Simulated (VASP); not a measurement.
# ZrPbO3: convergence with the PAW data sets and SCF threshold, part 2 of 2

Aim: find what the PAW data sets and SCF threshold change for ZrPbO3, and what they cost. The series runs use LDA. The start is a computed cell from the Materials Project.

VASP 6.6.1, plane waves and PAW; the level of theory is named at each step.

Still holding for the runs below: Spin-orbit coupling is off here; with elements this heavy it splits and shifts levels by tenths of an eV or more.

So far. Step 6 (PAW data sets: hard 64: Zr sv Pb d O h): With 44 valence electrons the pressure is -10.50 GPa, +0.75 GPa from the first of the series, after 14 cycles in 37 s. Step 7 (PAW data sets: soft 64: Zr sv Pb d O s): With 44 valence electrons the pressure is -10.61 GPa, +0.64 GPa from the first of the series, after 13 cycles in 7.8 s.

## (8) The PAW data sets series as a table

This step: convergence of LDA results with the datasets; plane waves and PAW (VASP 6.6.1).

This step runs nothing: it gathers the runs above.

Results of the series, by row:

```csv
setting,status,pressure (GPa),gap (eV),SCF cycles,wall time (s)
"minimal 64: Zr_sv Pb O, 520 eV",converged,-11.25,2.157,14,8.8
"recommended 64: Zr_sv Pb_d O, 520 eV",converged,-10.65,2.167,13,9.6
"recommended 54: Zr_sv Pb_d O, 520 eV",converged,-10.65,2.167,13,9.6
"gw 64: Zr_sv_GW Pb_d_GW O_GW, 540 eV",converged,-11.16,2.174,14,15.6
"hard 64: Zr_sv Pb_d O_h, 1000 eV",converged,-10.5,2.17,14,37
"soft 64: Zr_sv Pb_d O_s, 400 eV",converged,-10.61,2.166,13,7.8
```

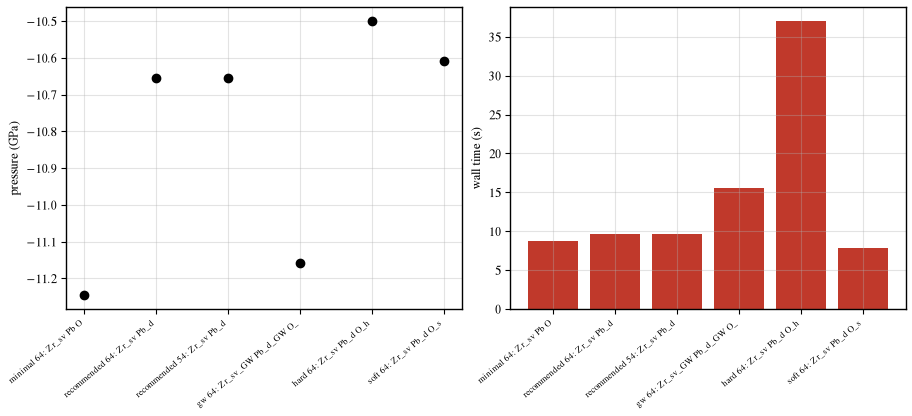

The pressure and the wall time by setting.

## (9) SCF threshold: EDIFF = 0.01

This step: LDA; plane waves and PAW (Zr_sv, Pb_d, O) (VASP 6.6.1).

EDIFF stops the electronic loop; forces need it tighter than energies do.

Input file INCAR:

```
SYSTEM = ZrPbO3
PREC = Accurate
ENCUT = 520
EDIFF = 0.01
NELM = 100
ISMEAR = -1
SIGMA = 0.05
LREAL = .FALSE.
ALGO = Normal
GGA = CA
NBANDS = 28
LASPH = .TRUE.
LORBIT = 11
LWAVE = .FALSE.
LCHARG = .FALSE.
KPAR = 4
ISIF = 2
```

Input file POSCAR:

```
ZrPbO3
1.0
    4.2089330000      0.0000000000      0.0000000000
    0.0000000000      4.2089330000      0.0000000000
    0.0000000000      0.0000000000      4.2089330000
Zr Pb O
1 1 3
Direct
    0.0000000000      0.0000000000      0.0000000000
    0.5000000000      0.5000000000      0.5000000000
    0.5000000000      0.0000000000      0.0000000000
    0.0000000000      0.0000000000      0.5000000000
    0.0000000000      0.5000000000      0.0000000000
```

Input file KPOINTS:

```
Automatic mesh
0
Gamma
6 6 6
0 0 0
```

Potentials, in the order of the species: Zr_sv, Pb_d and O (PBE family, release 64).

Command:

```
mpirun -np 4 vasp_std
```

Log:

```text
[... set-up lines as in an earlier step ...]
 entering main loop
       N       E                     dE             d eps       ncg     rms          rms(c)
[... 8 cycles as in an earlier step ...]
DAV:   9    -0.431397696786E+02   -0.17739E-03   -0.59957E-02  1308   0.155E+00
   1 F= -.43139770E+02 E0= -.43139770E+02  d E =-.604501E-10
```

It took 7.4 s on 4 MPI ranks of AMD EPYC 7R43, shared host; peak memory 0.6 GiB; 27 s of CPU time.

From OUTCAR (step 9):

```text
   NELECT =      44.0000    total number of electrons

 E-fermi :   5.8776

 k-point     1 :       0.0000    0.0000    0.0000
  band No.  band energies     occupation
    ...
     18       3.7712      2.00000
     19       3.7712      2.00000
     20       4.2675      2.00000
     21       4.2675      2.00000
     22       4.2675      2.00000
     23       8.2110      0.00000
     24       8.2110      0.00000
     25       8.2110      0.00000
     26      10.7894      0.00000
     27      10.7894      0.00000
    ...

  Total       -4.8994772     -4.8994772     -4.8994772     -0.0000000      0.0000000      0.0000000
  in kB     -105.2796137   -105.2796137   -105.2796137     -0.0000000      0.0000000      0.0000000
  external PRESSURE =    -105.2796137 kB  Pullay stress =       0.0000000 kB

  FREE ENERGIE OF THE ION-ELECTRON SYSTEM (eV)
  ---------------------------------------------------
  free  energy   TOTEN  =       -43.1397696786 eV

  energy  without entropy=      -43.1397696786  energy(sigma->0) =      -43.13976968

[... 9 parts as in an earlier step ...]

[... 9 further parts left out ...]
```

Numbers from this step:

```
SCF cycles                     : 9
free energy (TOTEN)            : -43.14 eV
Fermi energy                   : 5.878 eV
pressure                       : -10.53 GPa
least direct gap on the k-mesh : 2.306 eV
```

The series starts at -8.6280 eV an atom and -10.53 GPa, after 9 cycles in 7.4 s.

## (10) SCF threshold: EDIFF = 0.001

INCAR, as its differences from that of step 9:

```diff
@@ -3,3 +3,3 @@
 ENCUT = 520
-EDIFF = 0.01
+EDIFF = 0.001
 NELM = 100
```

POSCAR is that of step 9.

KPOINTS is that of step 9.

Command:

```
mpirun -np 4 vasp_std
```

Log:

```text
[... set-up lines as in an earlier step ...]
 entering main loop
       N       E                     dE             d eps       ncg     rms          rms(c)
[... 9 cycles as in an earlier step ...]
DAV:  10    -0.431396728669E+02    0.18705E-03   -0.62236E-03  1284   0.920E-01
   1 F= -.43139673E+02 E0= -.43139673E+02  d E =-.767634E-10
```

Elapsed: 8 s, on 4 MPI ranks; peak memory 0.58 GiB.

OUTCAR, selected parts (step 10):

```text
  Total       -5.2753346     -5.2753346     -5.2753346     -0.0000000      0.0000000     -0.0000000
  in kB     -113.3560103   -113.3560103   -113.3560103     -0.0000000      0.0000000     -0.0000000
  external PRESSURE =    -113.3560103 kB  Pullay stress =       0.0000000 kB

  FREE ENERGIE OF THE ION-ELECTRON SYSTEM (eV)
  ---------------------------------------------------
  free  energy   TOTEN  =       -43.1396728669 eV

  energy  without entropy=      -43.1396728668  energy(sigma->0) =      -43.13967287

[... 3 parts as in an earlier step ...]

[... 1 further part left out ...]
[key lines of the parts left out:]
E-fermi :   5.8108
```

Against the run before the energy moves by +0.02 meV an atom and the pressure by -0.81 GPa, after 10 cycles in 8 s.

## (11) SCF threshold: EDIFF = 1E-04

INCAR, as its differences from that of step 10:

```diff
@@ -3,3 +3,3 @@
 ENCUT = 520
-EDIFF = 0.001
+EDIFF = 1E-04
 NELM = 100
```

POSCAR is that of step 10.

KPOINTS is that of step 10.

Command:

```
mpirun -np 4 vasp_std
```

Log:

```text
[... set-up lines as in an earlier step ...]
 entering main loop
       N       E                     dE             d eps       ncg     rms          rms(c)
[... 10 cycles as in an earlier step ...]
DAV:  11    -0.431395952896E+02    0.83020E-04   -0.90424E-04  1336   0.411E-01
   1 F= -.43139595E+02 E0= -.43139595E+02  d E =-.979338E-10
```

Run time: 8.4 s. Hardware: 4 MPI ranks; peak memory 0.6 GiB; 31 s of CPU time.

From OUTCAR (step 11):

```text
  Total       -4.8711838     -4.8711838     -4.8711838     -0.0000000      0.0000000     -0.0000000
  in kB     -104.6716484   -104.6716484   -104.6716484     -0.0000000      0.0000000     -0.0000000
  external PRESSURE =    -104.6716484 kB  Pullay stress =       0.0000000 kB

  FREE ENERGIE OF THE ION-ELECTRON SYSTEM (eV)
  ---------------------------------------------------
  free  energy   TOTEN  =       -43.1395952896 eV

  energy  without entropy=      -43.1395952895  energy(sigma->0) =      -43.13959529

[... 3 parts as in an earlier step ...]

[... 1 further part left out ...]
[key lines of the parts left out:]
E-fermi :   5.7982
```

Against the run before the energy moves by +0.02 meV an atom and the pressure by +0.87 GPa, after 11 cycles in 8.4 s.

## (12) SCF threshold: EDIFF = 1E-05

INCAR, as its differences from that of step 11:

```diff
@@ -3,3 +3,3 @@
 ENCUT = 520
-EDIFF = 1E-04
+EDIFF = 1E-05
 NELM = 100
```

POSCAR is that of step 11.

KPOINTS is that of step 11.

Command:

```
mpirun -np 4 vasp_std
```

Log:

```text
[... set-up lines as in an earlier step ...]
 entering main loop
       N       E                     dE             d eps       ncg     rms          rms(c)
[... 11 cycles as in an earlier step ...]
DAV:  12    -0.431395863991E+02    0.89469E-05   -0.68857E-05  1460   0.100E-01
   1 F= -.43139586E+02 E0= -.43139586E+02  d E =-.930785E-10
```

Run time: 9.2 s. Hardware: 4 MPI ranks; peak memory 0.58 GiB; 34 s of CPU time.

OUTCAR, selected parts (step 12):

```text
  Total       -4.9500316     -4.9500316     -4.9500316      0.0000000     -0.0000000      0.0000000
  in kB     -106.3659238   -106.3659238   -106.3659238      0.0000000     -0.0000000      0.0000000
  external PRESSURE =    -106.3659238 kB  Pullay stress =       0.0000000 kB

  FREE ENERGIE OF THE ION-ELECTRON SYSTEM (eV)
  ---------------------------------------------------
  free  energy   TOTEN  =       -43.1395863991 eV

  energy  without entropy=      -43.1395863990  energy(sigma->0) =      -43.13958640

[... 3 parts as in an earlier step ...]

[... 1 further part left out ...]
[key lines of the parts left out:]
E-fermi :   5.7989
```

Against the run before the energy stays within 0.01 meV an atom; the pressure moves by -0.17 GPa, after 12 cycles in 9.2 s.

## (13) SCF threshold: EDIFF = 1E-06

INCAR, as its differences from that of step 12:

```diff
@@ -3,3 +3,3 @@
 ENCUT = 520
-EDIFF = 1E-05
+EDIFF = 1E-06
 NELM = 100
```

POSCAR is that of step 12.

KPOINTS is that of step 12.

Command:

```
mpirun -np 4 vasp_std
```

Log:

```text
[... set-up lines as in an earlier step ...]
 entering main loop
       N       E                     dE             d eps       ncg     rms          rms(c)
[... 13 cycles as in an earlier step ...]
   1 F= -.43139587E+02 E0= -.43139587E+02  d E =-.923803E-10
```

Wall time 10 s (4 MPI ranks); peak memory 0.6 GiB.

Parts of OUTCAR (step 13):

```text
[... 6 parts as in an earlier step ...]

[... 1 further part left out ...]
[key lines of the parts left out:]
E-fermi :   5.7996
```

Against the run before the energy stays within 0.01 meV an atom; the pressure moves by -0.02 GPa, after 13 cycles in 10 s.

## (14) SCF threshold: EDIFF = 1E-08

INCAR, as its differences from that of step 13:

```diff
@@ -3,3 +3,3 @@
 ENCUT = 520
-EDIFF = 1E-06
+EDIFF = 1E-08
 NELM = 100
```

POSCAR is that of step 13.

KPOINTS is that of step 13.

Command:

```
mpirun -np 4 vasp_std
```

Log:

```text
[... set-up lines as in an earlier step ...]
 entering main loop
       N       E                     dE             d eps       ncg     rms          rms(c)
[... 12 cycles as in an earlier step ...]
DAV:  13    -0.431395873836E+02   -0.92689E-06   -0.73406E-06  1752   0.207E-02    0.470E-03
DAV:  14    -0.431395873103E+02    0.73373E-07   -0.69610E-07  1464   0.641E-03    0.144E-03
DAV:  15    -0.431395873022E+02    0.80427E-08   -0.87919E-08  1404   0.279E-03
   1 F= -.43139587E+02 E0= -.43139587E+02  d E =-.925508E-10
```

Wall time 11 s (4 MPI ranks); peak memory 0.6 GiB; 42 s of CPU time.

Parts of OUTCAR (step 14):

```text
  Total       -4.9611928     -4.9611928     -4.9611928     -0.0000000      0.0000000     -0.0000000
  in kB     -106.6057541   -106.6057541   -106.6057541     -0.0000000      0.0000000     -0.0000000
  external PRESSURE =    -106.6057541 kB  Pullay stress =       0.0000000 kB

  FREE ENERGIE OF THE ION-ELECTRON SYSTEM (eV)
  ---------------------------------------------------
  free  energy   TOTEN  =       -43.1395873022 eV

  energy  without entropy=      -43.1395873021  energy(sigma->0) =      -43.13958730

[... 3 parts as in an earlier step ...]

[... 1 further part left out ...]
[key lines of the parts left out:]
E-fermi :   5.7997
```

Against the run before the energy stays within 0.01 meV an atom; the pressure moves by -0.01 GPa, after 15 cycles in 11 s.

## (15) The SCF threshold series as a table

This step: convergence of LDA results with the threshold; plane waves and PAW (VASP 6.6.1).

Derived from the runs above.

Differences are taken from the run with EDIFF = 1E-08. Results of the series, by row:

```csv
setting,status,energy less the reference (meV/atom),pressure (GPa),gap (eV),SCF cycles,wall time (s)
EDIFF = 0.01,converged,-0.03648,-10.53,2.166,9,7.4
EDIFF = 0.001,converged,-0.01711,-11.34,2.17,10,8
EDIFF = 1E-04,converged,-0.001598,-10.47,2.164,11,8.4
EDIFF = 1E-05,converged,1.80e-4,-10.64,2.167,12,9.2
EDIFF = 1E-06,converged,-1.60e-5,-10.65,2.167,13,10
EDIFF = 1E-08,converged,0,-10.66,2.167,15,11.2
```

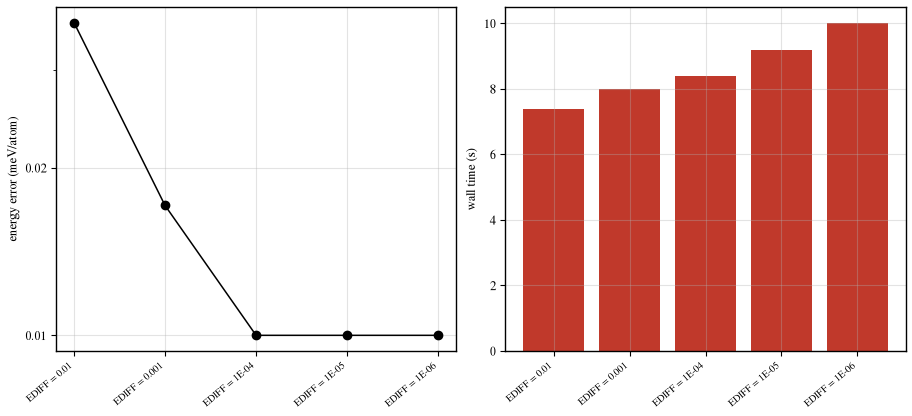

The energy error in size, against the reference run (errors under 0.01 are drawn at 0.01), and the wall time by setting.

## (16) What came out

```
spread of the pressure over the PAW data sets                                 : 0.747 GPa
SCF threshold from which the energy stays within 10 meV/atom of the reference : EDIFF = 0.01
SCF threshold from which the energy stays within 1 meV/atom of the reference  : EDIFF = 0.01
SCF threshold from which the pressure stays within 0.2 GPa of the reference   : EDIFF = 1E-04
spread of the pressure over the SCF threshold                                 : 0.868 GPa
spread of the energy over the SCF threshold                                   : 0.0367 meV/atom
```

The choice of data set moves the pressure between -11.25 GPa (minimal 64: Zr_sv Pb O) and -10.50 GPa (hard 64: Zr_sv Pb_d O_h); the cutoffs differ too (1000, 400, 520 and 540 eV). The gap moves by up to 0.02 eV. From EDIFF = 0.01 on, the energy stays within 1 meV an atom of the reference, at 66 % of its time. The pressure holds within 0.2 GPa from EDIFF = 1E-04 on. The loosest stop saves 6 of 15 cycles and costs -0.0 meV an atom, +0.13 GPa. Data sets differ in their zero of energy, so energies are not compared. Forces vanish by symmetry in this cell, so the series can't test them.

[Lines on the potential files, build, host, timing and source positions are cut from VASP's logs without a mark.]

[Logs are printed without paths, hosts, clocks, repeated set-up lines and the standing remarks that a program may print on its own settings, such as how far it seeks lower states.]

[Hosts, paths, dates, database ids (printed as entryN), source tags and the programs' standing remarks are cut or masked in the printed files.]

[A measured line is paired with the nearest computed mode of its activity, which favours agreement.]

[In band tables of VASP the shares of atoms and orbitals are scaled to a sum of 1 inside the atoms' spheres.]
